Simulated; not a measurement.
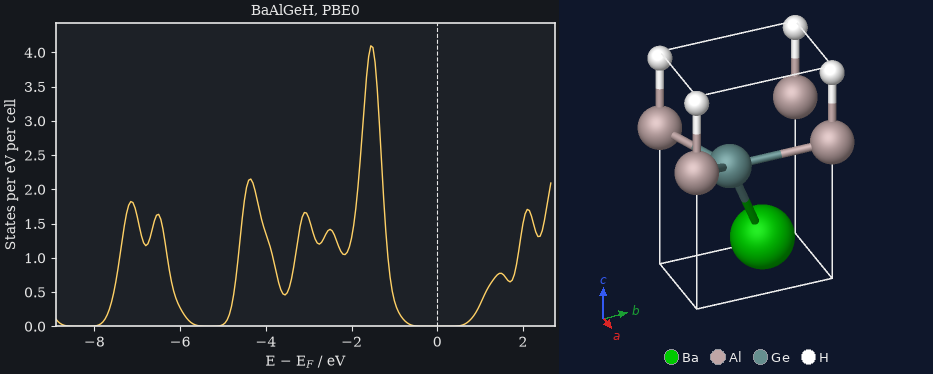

Density of states, beside the structure. Energies are counted from the Fermi level, put mid-gap where there is a gap. The curve is built from the levels of the k mesh with Gaussians 0.4 eV wide, which also blur the band edges.

The input:

```
crystal:
  lattice:
    - [4.3464855165, 0.0, 0.0]
    - [-2.1732427582, 3.7641668745, 0.0]
    - [0.0, 0.0, 5.2603264789]
  atoms:
    - { symbol: Ba, position: [0.3333333333, 0.6666666667, 0.1017621453] }
    - { symbol: Al, position: [0.0, 0.0, 0.6414790113] }
    - { symbol: Ge, position: [0.6666666667, 0.3333333333, 0.5542842498] }
    - { symbol: H, position: [0.0, 0.0, 0.9684755936] }
kpoints:
  mp_grid: { grid: [6, 6, 4] }
  band_path:
    path:
      - [0.0, 0.0, 0.0]
      - [0.5, 0.0, 0.0]
      - [0.3333333333, 0.3333333333, 0.0]
      - [0.0, 0.0, 0.5]
      - [0.5, 0.0, 0.5]
      - [0.3333333333, 0.3333333333, 0.5]
      - [-0.033854, 0.015625, -0.5]
      - [0.0, 0.453125, -0.145833]
      - [0.0, 0.4166666667, -0.1666666667]
    npoints: 1
hamiltonian:
  xc: pbe0
scf:
  occupations: { method: fixed }
  n_extra_bands: 5
output:
  forces: true
  stress: true
  eigenvalues: true
```

Command:
```bash
dft run input.yaml --threads 2 --pin off --max-ram 2211MiB --backend cpu --events-out ev --progress --plain --runs-dir out
```

Is there a gap at the Fermi level, and how wide?

Answer. There is a gap; over the k points computed it is 1.80 eV (indirect; the smallest direct gap is 2.25 eV).

Where is the tallest peak of the filled states in the window?

Answer. Within the window shown, the tallest peak of the filled states lies 0.6 eV under the valence-band top, at about 4.1 states per eV and cell.

How wide is the upper valence band?

Answer. The upper group of valence states starts about 3.8 eV under the valence-band top (which lies at −0.9 eV on this axis), with a gap beneath it; it holds about 6 electrons a cell.

Cost: the PBE0 single point behind this (4 atoms in its input) took 2.9 min (wall time) on 2 threads of Arm Neoverse V1. The host was shared, so the time is rough. The program was a development build.
